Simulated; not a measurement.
# The substitutional impurity Mo_Si in Si3N4 (P6_3/m) at charge −1, part 2 of 2

Wanted: the geometry of Mo_Si at charge −1 in Si3N4 (P6_3/m), and the states that it brings. We take a cell of 126 host atoms with 1 Si taken out and 1 Mo put in.

Plane-wave PAW DFT, PBEsol; relaxation and single points of a defect supercell at fixed charge in a uniform background.

So far: Starting point; Relaxation, PBEsol.

**2. Relaxation, PBEsol (continued)**

Level of this step: plane-wave PAW DFT, PBEsol; relaxation of all atoms of a defect supercell at fixed charge in a uniform background; PAW set soft_1.

The steps of the relaxation:

```
step  energy less that of the first step (eV)  largest force component (eV/Å)
   1                                   0.0000                          9.5467
   2                                  -6.1123                          3.7126
   3                                  -8.5254                          1.1099
   4                                  -8.8321                          0.9887
   5                                  -8.9186                          0.3004
   6                                  -8.8949                          0.3300
   7                                  -8.9422                          0.1043
   8                                  -8.9424                          0.0995
   9                                  -8.9455                          0.0621
  10                                  -8.9457                          0.0282
  11                                  -8.9458                          0.0039
```

Relaxation step 6 was tried and not accepted.

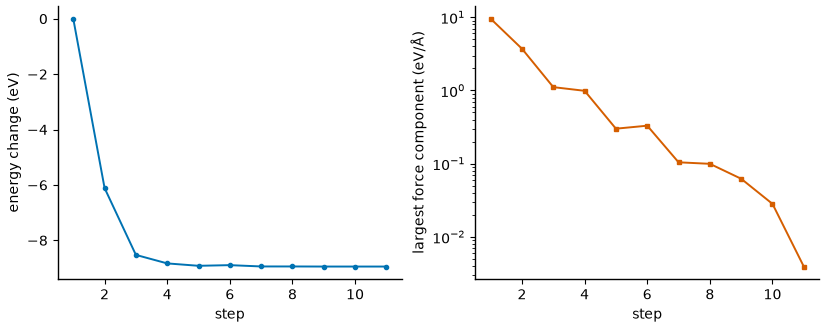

Energy and largest force along the relaxation.

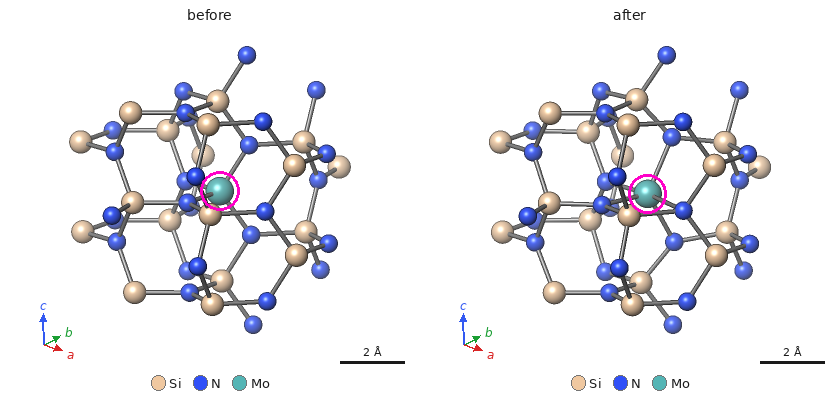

Before and after: the atoms that start within 5 Å of the centre. Mo44, which moves most, is ringed if it is among them.

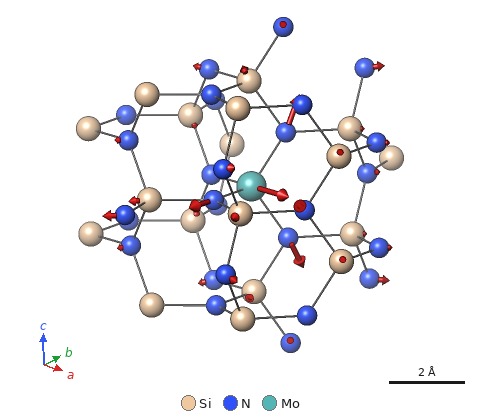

Displacements in the relaxation from the typed sites near the centre, exaggerated, the mean shift taken out; the longest in the cell stands for 0.41 Å.

The atoms that moved most (Å, from the sites as typed, ahead of the random displacement, the mean shift of all atoms taken out):

```
atom      dx      dy      dz  length
Mo44   0.333   0.245   0.000   0.414
N113  -0.098   0.102   0.242   0.280
 N71  -0.097   0.103  -0.242   0.280
 N62   0.212  -0.176   0.000   0.276
 N83  -0.174  -0.042   0.000   0.179
 N76   0.011  -0.124   0.000   0.124
N119   0.010   0.103   0.012   0.104
 N35   0.010   0.103  -0.012   0.104
```

The largest force component ends at 0.0039 eV/Å, within the tolerance of 0.02 eV/Å. The energy fell by 8.95 eV, counted from the randomly displaced start.

Neighbours of Mo44 at the end:

```
atom  distance (Å)
 N71         1.936
N113         1.936
 N62         1.936
 N67         2.131
 N83         2.512
Si56         2.802
Si47         2.924
Si89         2.924
```

**3. Single point on the relaxed structure**

Defect states can disperse in a cell of this size, so the energy is taken again at a 2×2×2 shifted mesh, on the relaxed structure. This run also reports how far each state near the gap is spread, and the spin density at the nuclei.

The sampling is now a 2×2×2 shifted mesh.

qm1_M1.point/input.yaml

```yaml
crystal:
  checkpoint: "../qm1_M1.relax.run"
  host: checkpoint
total_charge: -1
basis:
  ecutwfc: 420
  xc_grid: 2
hamiltonian:
  xc: pbesol
  pseudopotentials: { kind: paw, paw: { folder: soft_1 }, xc_functional: pbe }
kpoints:
  mp_grid: { grid: [2, 2, 2], shift: [0.5, 0.5, 0.5] }
magnetization:
  spin_polarized: true
  initial_magnetization: 1
  spin_locking: { lock_magnetization: hard }
scf:
  occupations: { method: fermi_dirac, width: 0.01 }
  max_iter: 80
output:
  forces: true
  eigenvalues: true
  charged_corrections:
    epsilon: [4.29, 4.29, 4.37]
    static_epsilon: [8.29, 8.29, 8.25]
    defect_position: [0.352834, 0.473222, 0.583333]
  eigenstates: { localisation: true }
  populations: true
  efg: {}
checkpoint:
  read: "../qm1_M1.relax.run"
  write: "../qm1_M1.point.run"
  compress: false
  write_wavefunctions: false
  write_every: 100000
```

Command:

```sh
dft run input.yaml --threads 4 --pin off --max-ram 15073MiB --backend cpu --events-out ev --progress --plain --runs-dir out
```

Numbers of over 12 decimals in the logs are rounded to 6 here.

The program printed:

```text
[...]
crystal.checkpoint: the structure is that of <dir>, a `relax` run, at its step 11: its result, under pbesol at a charge of -1 e; 126 atoms read, 1 with a starting moment; crystal.structure_sha256 for this input is
Mo: output.efg is read without spin–orbit coupling, which moves field gradients at and beside such atoms by some per cent and up to a factor of two; PAW files take it under magnetization.noncollinear and magnetization.spin_orbit
[...]
Crystal: 126 atoms, lattice volume = 1318.628 Å³
Basis set: ecut = 420 eV, 25805 PW (Γ), exchange–correlation on 180×180×120 points (8 copies of the dense FFT grid, shifted against one another)
Bands: 420, of which v1, the nominal top of the filled ones, is band 294 counted from 1 (293 counted from 0)
Symmetry: 1 space group operations
[...]
k-points: 4 of 8 (time reversal used)
[...]
Starting moments: Σ|m| = 1 μB on 1 of 126 sites; this step starts from the density that it was given
[...]
iter 1 solved again at ethr=8.44e-8 eV; its pass at ethr=3.10e-3 eV (dr2=4.95e-4 eV) is discarded
[...]
SCF iter   5: F=-65224.808401 eV  HF=-65224.808401 eV  |F-HF|=1.59e-8  |Δ(HF+E_count)|=   3.23e-8  Δρ=6.58e-7 (↑5.96e-7 ↓6.58e-7)  dr2=3.64e-8  dr2_m=1.50e-10  M=1.000 μB ∫|m|=1.188 μB  ethr=1.02e-11  ⟨swp⟩=4.1  Hψ=8204  notcnv=0
SCF 1 converged in 5 iterations: F = -65224.808401 eV  dr2 = 3.64e-8
[...]
SCF converged after 5 iterations
Magnetization: 1.0000 μB (294.0000 up, 293.0000 down)
Absolute magnetization: 1.1900 μB (∫|ρ↑−ρ↓|, with the PAW one-centre terms)
[...]
Per-site moments (μB) at R_I (Å): [(-8.222261028898095e-6, 0.712686), (0.000943371, 0.686710), (-7.332166327071729e-6, 0.711016), [... 123 left out ...]
Free energy (F): -65224.808401 eV
[...]
Internal energy: -65224.808401 eV  (E = F + TS)
E sigma→0 (E₀):  -65224.808401 eV
Fermi energy:    11.154302 (↑ 11.261474, ↓ 11.154302) eV
[...]
--- Forces (eV/Å), atoms counted from 1 ---
  atom   1  Si    -0.00154190    -0.00136755     0.00013615
  atom   2  Si     0.00206902    -0.00139353    -0.00179715
  [... 41 atoms left out ...]
  atom  44  Mo     0.00256662    -0.00144285     0.00233588
  [... 4 atoms left out ...]
  atom  49  Si    -0.00128371     0.00062658     0.00001626
  [... 12 atoms left out ...]
  atom  62  N     -0.00274926    -0.00164168    -0.00037515
  [... 4 atoms left out ...]
  atom  67  N     -0.00051685     0.00083020    -0.00186687
  [... 3 atoms left out ...]
  atom  71  N     -0.00309977     0.00029984    -0.00138218
  [... 11 atoms left out ...]
  atom  83  N     -0.00055757     0.00091142     0.00206394
  [... 2 atoms left out ...]
  atom  86  Si     0.00227440    -0.00145657     0.00247722
  [... 4 atoms left out ...]
  atom  91  Si    -0.00045837    -0.00002520    -0.00012435
  [... 21 atoms left out ...]
  atom 113  N     -0.00176806     0.00143860    -0.00040280
  [... 13 atoms left out ...]
  max |Σ_I F_I| component: 6.40e-6 eV/Å
--- PAW observables at the nuclei: V_zz in 10²¹ V/m², potentials from the cell's mean, atoms counted from 1 ---
  [... 2 lines on atoms farther from the defect left out ...]
  atom   2  Si V_zz =    -1.612862   η = 0.6558   by run symmetry: allowed
            electrostatic potential = -1360.565919 V   contact ρ = 12820.650482 e/Å³   contact ρ_s (e/Å³): all electrons -0.048729, valence -0.046364
  [... 82 lines on atoms farther from the defect left out ...]
  atom  44  Mo V_zz =   -11.033066   η = 0.5156   by run symmetry: allowed
[...]
atom  49  Si V_zz =    -2.586369   η = 0.3549   by run symmetry: allowed
[...]
atom  62  N  V_zz =    +2.053081   η = 0.2895   by run symmetry: allowed
[...]
atom  67  N  V_zz =    -3.994190   η = 0.2078   by run symmetry: allowed
[...]
atom  71  N  V_zz =    +2.366982   η = 0.7267   by run symmetry: allowed
[...]
atom  83  N  V_zz =    -3.009694   η = 0.0514   by run symmetry: allowed
[...]
atom  86  Si V_zz =    -1.615480   η = 0.6539   by run symmetry: allowed
[...]
atom  91  Si V_zz =    -2.584296   η = 0.3547   by run symmetry: allowed
[...]
atom 113  N  V_zz =    +2.365753   η = 0.7302   by run symmetry: allowed
[...]
F Makov-Payne    = n/a  (the rows are of the electrons' constant alone; dft place-levels tells what screens the charge)
[...]
--- Band table (eV; the first three rows and the last of 8) ---
[...]
[... further k-points left out ...]
--- Löwdin populations: 126 sites ---
  site symbol       q [e]    m [muB]
     0     Si      2.6496    -0.0000
     1     Si      2.6737     0.0090
  [... 41 atoms left out ...]
    43     Mo     13.1999     0.8274
  [... 4 atoms left out ...]
    48     Si      2.6687     0.0068
  [... 12 atoms left out ...]
    61      N      5.8138    -0.0168
  [... 4 atoms left out ...]
    66      N      5.8691    -0.0037
  [... 3 atoms left out ...]
    70      N      5.8210     0.0549
  [... 11 atoms left out ...]
    82      N      5.8605    -0.0032
  [... 2 atoms left out ...]
    85     Si      2.6737     0.0090
  [... 4 atoms left out ...]
    90     Si      2.6687     0.0068
  [... 21 atoms left out ...]
   112      N      5.8211     0.0548
  [... 13 atoms left out ...]
  spilling = 0.013952 (of n_electrons = 587.000000)
```

Elapsed: 8.7 min, on 4 threads of Intel Xeon Platinum 8259CL at 2.50GHz (Skylake/Cascade Lake), shared host; peak memory 10 GiB; 31 min of CPU time.

Under PBEsol at a 2×2×2 shifted mesh the largest force component on this structure is 0.00 eV/Å.

States next to the filling edge at the first k-point, on the run's own zero (eigenstates.tsv). The participation number counts the atoms that a state is spread over, of 126; bands count from 0.

```
spin  band  energy (eV)  occupation  participation  largest share on  share
down   287        7.817        1.00           53.6              N119   0.04
down   288        7.867        1.00           35.2               N20   0.07
down   289        7.913        1.00           35.4               N24   0.07
down   290        7.993        1.00           52.5              N106   0.06
down   291        8.068        1.00           27.9               N67   0.13
down   292       10.864        1.00            3.4              Mo44   0.53
down   293       11.444        0.00            3.1              Mo44   0.55
down   294       12.099        0.00            6.8              Mo44   0.35
down   295       12.290        0.00            4.7              Mo44   0.44
down   296       12.745        0.00           67.7              Mo44   0.07
down   297       12.812        0.00           89.4              Mo44   0.05
  up   288        7.862        1.00           34.2               N20   0.07
  up   289        7.909        1.00           34.4               N24   0.07
  up   290        7.988        1.00           54.4              N106   0.05
  up   291        8.050        1.00           32.5               N67   0.11
  up   292       10.557        1.00            2.9              Mo44   0.56
  up   293       10.644        1.00            3.1              Mo44   0.56
  up   294       11.884        0.00            6.1              Mo44   0.37
  up   295       12.093        0.00            4.7              Mo44   0.44
  up   296       12.682        0.00           22.6              Mo44   0.18
  up   297       12.784        0.00           98.7              Mo44   0.02
  up   298       12.911        0.00          101.0              Mo44   0.03
```

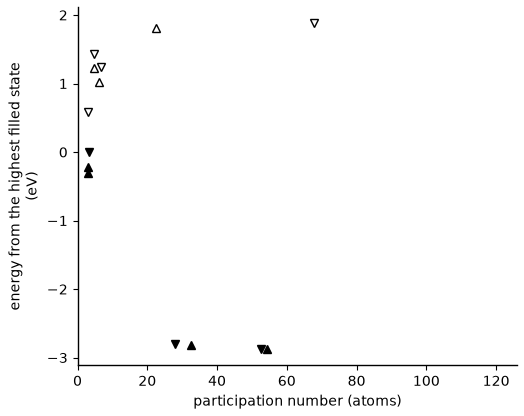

States next to the filling edge at the first k-point: energy against spread. Filled marks are occupied, open marks empty; triangles up and down are the spins.

Under PBEsol at the first k-point of a 2×2×2 shifted mesh, the highest filled state is spin down, spread over 3 of 126 atoms, and the lowest empty one, 0.58 eV above it, is spin down, spread over 3 of 126 atoms.

Valence electrons by atom (Löwdin), nearest atoms first, with the excess over far atoms of the same element, which can also hold differences between inequivalent host sites (the log counts sites from 0):

```
atom  distance from the centre (Å)  electrons  excess
Mo44                          0.42     13.200       -
 N67                          1.71      5.869  -0.040
 N71                          2.00      5.821  -0.088
N113                          2.01      5.821  -0.088
 N62                          2.01      5.814  -0.095
 N83                          2.92      5.861  -0.048
 Si2                          2.96      2.674   0.025
Si86                          2.97      2.674   0.025
```

The largest moments in the atoms' spheres: Mo44 0.42, N71 0.03, N113 0.03, N62 -0.01, Si91 0.00, Si49 0.00 μB.

Isotropic hyperfine couplings from the contact spin densities (Fermi contact term with core polarisation, no dipolar part), the largest:

```
 atom  isotope  distance from the centre (Å)  contact spin density (e/Å³)  A (MHz)
 Mo44     95Mo                          0.42                        -1.58     68.5
 Si91     29Si                          3.01                        0.220    -29.0
 Si49     29Si                          3.01                        0.220    -29.0
 Si47     29Si                          3.09                        0.101    -13.3
 Si89     29Si                          3.10                        0.101    -13.3
 Si86     29Si                          2.97                      -0.0489      6.4
  Si2     29Si                          2.96                      -0.0487      6.4
 Si53     29Si                          4.68                      -0.0455      6.0
 Si59     29Si                          3.84                       0.0433     -5.7
Si101     29Si                          3.85                       0.0431     -5.7
```

From the caveats of place-levels on the PBEsol run of this state at a 2×2×2 shifted mesh, each cut to its opening words:

- charge −1 (1 μB): flagged: stability check not made

**4. Outcome**

```
charge                                                                 : −1
total moment                                                           : 1.00 μB, locked in the input
energy gained in the first finished relaxation of this state as set up : 8.95 eV, from the randomly displaced start
largest displacement from the ideal sites                              : 0.41 Å
neighbours of Mo44                                                     : N 1.94, N 1.94, N 1.94, N 2.13, N 2.51, Si 2.80 Å
correction by place-levels, image charge and alignment (PBEsol)        : 0.04 eV
move of Mo44 off its site                                              : 0.41 Å
highest filled state at the first k-point                              : spin down, spread over 3 of 126 atoms
lowest empty state at the first k-point                                : 0.58 eV above it, spin down, spread over 3 of 126 atoms
largest contact hyperfine coupling                                     : 68 MHz (95Mo, Mo44)
```

At charge −1 the cell relaxes by 8.95 eV from its start (a figure that depends in part on that start) in its first finished relaxation; after the last one (PBEsol) atoms stand up to 0.41 Å from the ideal sites; at the first k-point the highest filled state is spread over 3 of 126 atoms and the lowest empty one lies 0.58 eV above it. place-levels (PBEsol) holds charge −1 at 1 μB (lowest) and 3 μB (0.53 eV over the lowest), and puts (0/−1) at 2.79 eV above the valence top, with a gap of 4.19 eV. The energy fell by 8.946 eV from the randomly displaced start; against the sites as typed, Mo44 ends farthest off, by 0.41 Å, once the mean shift is taken out. Against a neutral run at the same places, place-levels reads the difference in charge as narrow (1.34 Å where it is widest against the cell, wide from 1.51 Å); the carrier so read can be that of either run. Keep in mind: the images are only 8.7 Å apart; PBEsol makes the gap too small and tends to spread out bound carriers.

[Logs are printed without paths, hosts, clocks, repeated set-up lines and the standing remarks that a program may print on its own settings, such as how far it seeks lower states.]

[Hosts, paths, dates, database ids (printed as entryN), source tags and the programs' standing remarks are cut or masked in the printed files.]

[A defect's name tells the site on which it was built; relaxed atoms can leave that site.]

[For some hosts the program warned that the k-mesh of the response run may be too coarse for force constants and the static dielectric constant; such warnings are not shown here.]
